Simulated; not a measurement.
**KPtO3 (Pm-3m): scan of the energy under strain**

What does a strain cost in KPtO3 (Pm-3m)? Aim: a scan of the energy under strain, for KPtO3 (Pm-3m), run from a script.

All numbers are computed with an electronic-structure code, driven from Python. Level of theory: DFT PBEsol, plane waves, PAW.

## Step 1: The structure

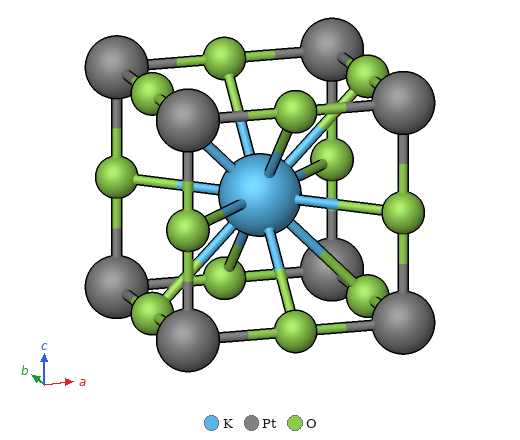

The starting structure, viewed slightly off an axis; potassium blue, platinum grey, oxygen green. Atoms on cell faces are repeated.

The script holds or builds the structure itself.

## Step 2: The code

File run_strain.py:

```python
"""Energy of KPtO3 under uniaxial strain, ions carried with the cell."""

import dft as az
import numpy as np
from tabulate import tabulate

VECTORS = np.array([
    [4.046411, 0.0, 0.0],
    [0.0, 4.046411, 0.0],
    [0.0, 0.0, 4.046411],
])
SITES = [
    ("K", (0.5, 0.5, 0.5)),
    ("Pt", (0.0, 0.0, 0.0)),
    ("O", (0.0, 0.5, 0.0)),
    ("O", (0.5, 0.0, 0.0)),
    ("O", (0.0, 0.0, 0.5)),
]


def on_lattice(cell):
    crystal = az.Crystal(lattice=az.Lattice.of(cell))
    for symbol, position in SITES:
        crystal = crystal.atom(symbol, position)
    return crystal


def main() -> None:
    # clamped ions: the fractional positions stay as typed
    values = np.linspace(-0.02, 0.02, 5)
    energies = []
    for d in values:
        strain = np.diag([0, 0, d])
        cell = VECTORS @ (np.eye(3) + strain)
        job = (
            on_lattice(cell).calculation()
            .occupations(az.OccupationsMethod.FERMI_DIRAC, width=0.1)
            .basis(34 * az.Ry)
            .functional("PBEsol")
            .kpoints(9, 9, 9)
        )
        rep = job.run().report
        energies.append(rep["free_energy_ev"] / len(SITES))
        print(f"d = {d:+.4f}  F = {energies[-1]:.5f} eV/atom")
    energies = np.array(energies)

    print(tabulate(zip(values, 1000 * (energies - energies.min())), headers=["strain", "dE (meV/atom)"], floatfmt=".3f"))
    curvature = 2 * np.polyfit(values, energies, 3)[1]
    volume = abs(np.linalg.det(VECTORS)) / len(SITES)
    print(f"d2E/dd2 over the volume: {curvature / volume * 160.21766:.1f} GPa")


if __name__ == "__main__":
    main()
```

## Step 3: The calls as engine input

The engine receives this input (first run):

```yaml
crystal:
  lattice:
    - [4.046411, 0.0, 0.0]
    - [0.0, 4.046411, 0.0]
    - [0.0, 0.0, 3.96548278]
  atoms:
    - { symbol: K, position: [0.5, 0.5, 0.5] }
    - { symbol: Pt, position: [0.0, 0.0, 0.0] }
    - { symbol: O, position: [0.0, 0.5, 0.0] }
    - { symbol: O, position: [0.5, 0.0, 0.0] }
    - { symbol: O, position: [0.0, 0.0, 0.5] }
basis:
  ecutwfc: 462.593566181796
kpoints:
  mp_grid:
    grid: [9, 9, 9]
hamiltonian:
  xc: pbesol
scf:
  occupations:
    method: fermi_dirac
    width: 0.1
```

## Step 4: Running it

Run with:

```
python run_strain.py
```

The log of the run:

```text
d = -0.0200  F = -3115.56583 eV/atom
d = -0.0100  F = -3115.56108 eV/atom
d = +0.0000  F = -3115.55510 eV/atom
d = +0.0100  F = -3115.54796 eV/atom
d = +0.0200  F = -3115.53973 eV/atom
  strain    dE (meV/atom)
--------  ---------------
  -0.020            0.000
  -0.010            4.746
   0.000           10.726
   0.010           17.871
   0.020           26.103
d2E/dd2 over the volume: 140.6 GPa
```

Run time: 32 s. Hardware: 1 thread of Intel Xeon Platinum 8259CL at 2.50GHz (Skylake/Cascade Lake), shared host; peak memory 0.5 GiB.

## Step 5: What changed from run to run

The engine's inputs for some of the other runs:

Run 3, against run 1:

```diff
@@ -5 +5 @@
-    - [0.0, 0.0, 3.96548278]
+    - [0.0, 0.0, 4.046411]
```

Run 4, against run 1:

```diff
@@ -5 +5 @@
-    - [0.0, 0.0, 3.96548278]
+    - [0.0, 0.0, 4.08687511]
```

Run 5, against run 1:

```diff
@@ -5 +5 @@
-    - [0.0, 0.0, 3.96548278]
+    - [0.0, 0.0, 4.12733922]
```

## Step 6: The engine's runs

The 5 runs, in the order started:

```csv
run,strain,energy from run 1 (meV/atom),SCF cycles,CPU time (s)
1,-0.020,0.00,9,6.8
2,-0.010,4.75,9,6.5
3,0.000,10.73,8,3
4,0.010,17.87,9,6.7
5,0.020,26.10,9,6.7
```

Energies are free energies F = E - TS of the smeared occupations. 

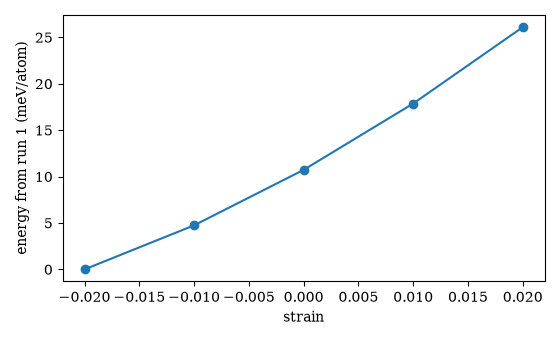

Energy against strain; lines join the points.

## Step 7: Summary of results

```
                  quantity           value
curvature under the strain       140.6 GPa
             runs compared               5
           range of energy  26.10 meV/atom
      lowest point, strain          -0.020
```

In words: Against the unstrained cell the energy per atom changes by -10.73 meV at one end of the scan and +15.38 meV at the other, and its second derivative over the volume is 140.6 GPa. The lowest row is an end of the scan, as the cell stands under stress. The cell holds an odd number of electrons and is run without spin, so a magnetic state may lie lower. The curvature belongs to this strain pattern and to the cell's stress; it equals a single elastic constant only for simple patterns. In a metal a curvature from energy changes of a few meV or less hangs on mesh and smearing, in size and even in sign. Spin-orbit coupling, which matters for elements this heavy, is left out. This cell is a computed structure, which may not be the phase found in nature. The ions keep their fractional positions (clamped ions).
